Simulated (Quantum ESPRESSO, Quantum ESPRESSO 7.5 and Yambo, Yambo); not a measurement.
# Excitons of RbBr (Fm-3m) on ever denser meshes

How far does the k mesh set the exciton binding of RbBr (Fm-3m)?

Method: PBE and many-body steps on it, plane waves, in Quantum ESPRESSO 7.5 and Yambo 5.3.0.

The database entry behind the starting cell differs from later determinations by our own check (about 0.5 % short), so it need not match the best structure at ambient conditions.

## 1. Set-up

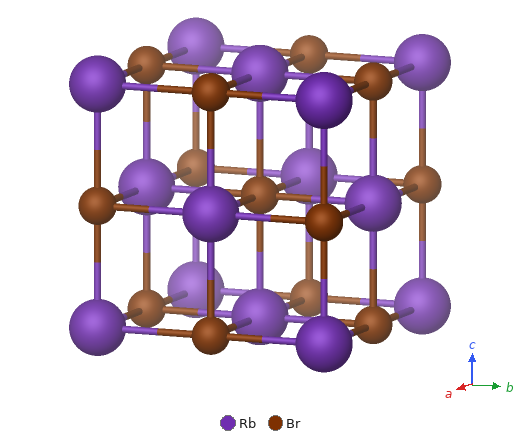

The starting structure, seen slightly off an axis (rubidium purple, bromine brown). This picture shows the conventional cell, with its axes. Some periodic images of atoms are drawn too.

As a file:

```cif
data_structure
_symmetry_space_group_name_H-M 'P 1'
_symmetry_Int_Tables_number 1
_cell_length_a 4.8465
_cell_length_b 4.8465
_cell_length_c 4.8465
_cell_angle_alpha 60.000
_cell_angle_beta 60.000
_cell_angle_gamma 60.000
_cell_volume 80.50
loop_
_atom_site_label
_atom_site_type_symbol
_atom_site_fract_x
_atom_site_fract_y
_atom_site_fract_z
_atom_site_occupancy
Rb1 Rb 0.00000 0.00000 0.00000 1
Br2 Br 0.50000 0.50000 0.50000 1
```

The cell and positions come from the Crystallography Open Database and are kept as given unless a step says otherwise.

## 2. Empty states on the mesh, 4×4×4 mesh, 131 bands

This step: Quantum ESPRESSO 7.5; DFT, PBE, plane waves, norm-conserving pseudopotentials.

The sums over transitions need many empty states on a uniform mesh; this step solves for them.

Input file pw.in:

```
&control
  calculation = 'nscf'
  prefix = 'x'
  outdir = 'o'
  pseudo_dir = 'pseudo'
/
&system
  ibrav = 0
  nat = 2
  ntyp = 2
  ecutwfc = 76.0
  nbnd = 131
  force_symmorphic = .true.
/
&electrons
  conv_thr = 1e-9
  electron_maxstep = 80
  diago_full_acc = .true.
  diago_thr_init = 5e-6
/
ATOMIC_SPECIES
  Rb 85.468 Rb.upf
  Br 79.904 Br.upf
CELL_PARAMETERS angstrom
  0.0000000000 3.4270000000 3.4270000000
  3.4270000000 0.0000000000 3.4270000000
  3.4270000000 3.4270000000 -0.0000000000
ATOMIC_POSITIONS crystal
  Rb 0.0000000000 0.0000000000 0.0000000000
  Br 0.5000000000 0.5000000000 0.5000000000
K_POINTS automatic
  4 4 4 0 0 0
```

Started as:

```bash
$ OMP_NUM_THREADS=1 mpirun -n 4 pw.x -nk 4 -in pw.in > pw.out
```

What it wrote:

```text
Program PWSCF v.7.5 starts

     This program is part of the open-source Quantum ESPRESSO suite
     for quantum simulation of materials; please cite
         "P. Giannozzi et al., J. Phys.:Condens. Matter 21 395502 (2009);
         "P. Giannozzi et al., J. Phys.:Condens. Matter 29 465901 (2017);
         "P. Giannozzi et al., J. Chem. Phys. 152 154105 (2020);
     in publications or presentations arising from this work. More details at

     Atomic positions and unit cell read from directory:
     o/x.save/

     Message from routine setup:
[...]
k =-0.3536-0.3536 0.3536 (  6116 PWs)   bands (ev):

[...]
46.1279  46.1888  46.2049  49.0310  49.9487  51.7198  51.7198  52.7416
     [... 5 further rows ...]
    69.1494  69.4130  69.6386  69.6386  70.1184  73.1946  73.1946  74.0750
    74.0750  74.2586  74.3594

          k = 0.3536 0.0000 0.0000 (  6102 PWs)   bands (ev):

     [... further k-points ...]

     highest occupied, lowest unoccupied level (ev):     2.1322    6.4965

     XML data file, pseudopotentials, collected wavefunctions

=------------------------------------------------------------------------------=
   JOB DONE.
=------------------------------------------------------------------------------=
```

Elapsed: 18 s, on 4 MPI ranks of Arm Neoverse V1, shared host; peak memory 0.49 GiB; 72 s of CPU time.

Numbers from this step:

```
gap                                                           : 4.364 eV
k of the valence top                                          : 0, 0, 0
k of the conduction bottom                                    : 0, 0, 0
least direct gap                                              : 4.364 eV
k points computed                                             : 8
lowest point of the top converged band, above the valence top : 70.4349 eV
```

On this mesh the gap is 4.364 eV.

The density comes from a self-consistent run that is not shown.

## 3. Conversion and set-up

This step: Yambo 5.3.0; conversion and set-up on PBE, plane waves, norm-conserving pseudopotentials.

The states are converted to the many-body program's format and the q mesh is built.

Started as:

```bash
$ (cd o/x.save; p2y > p2y.log; mv SAVE ../..); yambo > setup.log
```

What it wrote:

```text
 Yambo, version 5.3.0

 [02] CORE Variables Setup
 =========================

  [02.01] Unit cells
  ==================

  Cell kind             :  FCC
  Atoms in the cell     :  Rb  Br
  number of Rb atoms    :  1
  number of Br atoms    :  1

  List of atomic masses
  Mass of Rb    :  85.46800
  Mass of Br    :  79.90400

  List of atomic coordinates    : [cc]
  Rb1       :  0.000000  0.000000  0.000000  order 1
  Br1       :  6.476091  6.476091  6.476091  order 2

  Alat factors          :  6.476091  6.476091  6.476091 [a.u.]
  Direct lattice volume :  543.2114 [a.u.]
[...]
==========================================

 IBZ Q-points                                      :   8
 BZ  Q-points                                      :   64

 K/Q-points units:
 rlu = crystal or reduced units; cc = cartesian coordinates; iku = interal k-units

 Q [1]          [rlu]:  0.000000  0.000000  0.000000
 Q [2]          [rlu]:  0.20505E-16 -0.72508E-17  0.25000
 Q [3]          [rlu]: -0.41010E-16  0.14502E-16 -0.50000
[...]
Q [7]          [rlu]: -0.63786E-16 -0.50000     -0.50000
 Q [8]          [rlu]:  0.250000 -0.500000 -0.250000

  [03.01] X indexes
  =================

   [03.01.01] Sigma indexes
   ========================

 [06] Game Over & Game summary
```

## 4. Screening and self-energy, 4×4×4 mesh, 131 bands, screening to 149.7 eV

Now the one-shot GW correction: screening in the RPA, then the self-energy of the levels asked for.

This step: G0W0 on PBE, plane waves, norm-conserving pseudopotentials.

Input file gw1.in:

```
HF_and_locXC
gw0
dyson
ppa
em1d
rim_cut
RandQpts= 1000000
RandGvec= 1 RL
EXXRLvcs= 76 Ry
VXCRLvcs= 304 Ry
Chimod= "HARTREE"
% BndsRnXp
 1 | 131 |
%
NGsBlkXp= 11 Ry
% LongDrXp
 1 | 1 | 1 |
%
% GbndRnge
 1 | 131 |
%
DysSolver= "n"
ExtendOut
PPAPntXp= 27.21138 eV
% QPkrange
 1 | 1 | 12 | 15 |
%
```

Started as:

```bash
$ OMP_NUM_THREADS=1 mpirun -n 4 yambo -F gw1.in -J gw1 -C gw1 > gw1.log
```

What it wrote:

```text
 Yambo, version 5.3.0

 [02] CORE Variables Setup
 =========================

  [... cell, symmetries and grids as in the set-up ...]

  [02.05] Energies & Occupations
  ==============================

  [X] === General ===
  [X] Electronic Temperature                        :  0.000000  0.000000 [eV K]
  [X] Bosonic    Temperature                        :  0.000000  0.000000 [eV K]
  [X] Finite Temperature mode                       : no
  [X] El. density                                   :  0.32300E+24 [cm-3]
[...]
Sx RL components                                 :   6081

   QP @ state[ 1 ] K range                          :  1  1
   QP @ state[ 1 ] b range                          :  12  15
   GF energies kind                                 : Perdew, Burke & Ernzerhof(X)+Perdew, Burke & Ernzerhof(C)
   GF WF`s kind                                     : Perdew, Burke & Ernzerhof(X)+Perdew, Burke & Ernzerhof(C)
   Xs energies kind                                 : Perdew, Burke & Ernzerhof(X)+Perdew, Burke & Ernzerhof(C)
   Xs WF`s kind                                     : Perdew, Burke & Ernzerhof(X)+Perdew, Burke & Ernzerhof(C)

 [11] Game Over & Game summary
```

Numbers from this step:

* G0W0 gap on the points computed: 7.505 eV
* starting gap on the mesh: 4.364 eV
* k of the valence top: 0, 0, 0
* k of the conduction bottom: 0, 0, 0
* least direct G0W0 gap on the computed points: 7.505 eV

The gap on the mesh goes from 4.36 eV to 7.50 eV, a correction of +3.14 eV.

The gap opens by 3.141 eV; the next steps shift the empty bands rigidly by 3.141 eV. The exciton steps add spin-orbit coupling, which this shift does not hold.

## 5. Empty states on the mesh, 4×4×4 mesh, 62 bands

This step: Quantum ESPRESSO 7.5; DFT, PBE with spin-orbit coupling, plane waves, norm-conserving pseudopotentials.

pw.in, as its differences from that of step 2:

```diff
@@ -11,4 +11,6 @@
   ecutwfc = 76.0
-  nbnd = 131
+  nbnd = 62
   force_symmorphic = .true.
+  noncolin = .true.
+  lspinorb = .true.
 /
```

Started as:

```bash
$ OMP_NUM_THREADS=1 mpirun -n 4 pw.x -nk 4 -in pw.in > pw.out
```

What it wrote:

```text
[banner, memory and clock lines left out]
Program PWSCF v.7.5 starts

     Atomic positions and unit cell read from directory:
     o/x.save/

     Message from routine setup:
     using ibrav=0 with symmetry is DISCOURAGED, use correct ibrav instead

     G-vector sticks info

     bravais-lattice index     =            0
     lattice parameter (alat)  =       9.1586  a.u.
     unit-cell volume          =     543.2114 (a.u.)^3
     number of atoms/cell      =            2
     number of atomic types    =            2
     number of electrons       =        26.00
[...]
k = 0.1768 0.1768-0.1768 (  6072 PWs)   bands (ev):

[...]
20.7416  20.7416  22.2480  22.2480  22.2821  22.2821

          k =-0.3536-0.3536 0.3536 (  6116 PWs)   bands (ev):

[...]
13.4360  13.4360  13.5032  13.5032  15.1729  15.1729  15.4331  15.4331
    15.4834  15.4834  18.7671  18.7671  20.6558  20.6558  21.5097  21.5097
    21.5142  21.5142  22.7317  22.7317  22.8140  22.8140

          k = 0.3536 0.0000 0.0000 (  6102 PWs)   bands (ev):

     [... further k-points ...]

     highest occupied, lowest unoccupied level (ev):     2.2964    6.4990

     XML data file, pseudopotentials, collected wavefunctions
```

The job ended after 18 s (4 MPI ranks; peak memory 0.55 GiB).

This step gave:

| Item | Value |
| --- | --- |
| gap | 4.203 eV |
| k of the valence top | 0, 0, 0 |
| k of the conduction bottom | 0, 0, 0 |
| least direct gap | 4.203 eV |
| k points computed | 8 |
| lowest point of the top converged band, above the valence top | 19.06 eV |

On this mesh the gap is 4.203 eV.

The density comes from a self-consistent run that is not shown, made with spin-orbit coupling and fully relativistic files.

## 6. Conversion and set-up

This step: Yambo 5.3.0; conversion and set-up on PBE with spin-orbit coupling, plane waves, norm-conserving pseudopotentials.

Started as:

```bash
$ (cd o/x.save; p2y > p2y.log; mv SAVE ../..); yambo > setup.log
```

What it wrote:

```text
 Yambo, version 5.3.0

 [02] CORE Variables Setup
 =========================

  [02.01] Unit cells
  ==================

  Cell kind             :  FCC
  Atoms in the cell     :  Rb  Br
  number of Rb atoms    :  1
  number of Br atoms    :  1

  List of atomic masses
  Mass of Rb    :  85.46800
  Mass of Br    :  79.90400

  List of atomic coordinates    : [cc]
  Rb1       :  0.000000  0.000000  0.000000  order 1
  Br1       :  6.476091  6.476091  6.476091  order 2

  Alat factors          :  6.476091  6.476091  6.476091 [a.u.]
  Direct lattice volume :  543.2114 [a.u.]
[...]
==========================================

 IBZ Q-points                                      :   8
 BZ  Q-points                                      :   64

 K/Q-points units:
 rlu = crystal or reduced units; cc = cartesian coordinates; iku = interal k-units

 Q [1]          [rlu]:  0.000000  0.000000  0.000000
 Q [2]          [rlu]:  0.20505E-16 -0.72508E-17  0.25000
 Q [3]          [rlu]: -0.41010E-16  0.14502E-16 -0.50000
[...]
Q [7]          [rlu]: -0.63786E-16 -0.50000     -0.50000
 Q [8]          [rlu]:  0.250000 -0.500000 -0.250000

  [03.01] X indexes
  =================

   [03.01.01] Sigma indexes
   ========================

 [06] Game Over & Game summary
```

(Part 1 of 3 ends here.)

[Paths, hosts, dates, memory and timing lines, banners, echoed tables and standing remarks are left out of the program output.]

[Logs are printed without paths, hosts, clocks, repeated set-up lines and the standing remarks that a program may print on its own settings, such as how far it seeks lower states.]

[Runs of the session that timed out or met a known fault of the program may be left out.]

[Hosts, paths, dates, database ids (printed as entryN), source tags and the programs' standing remarks are cut or masked in the printed files.]
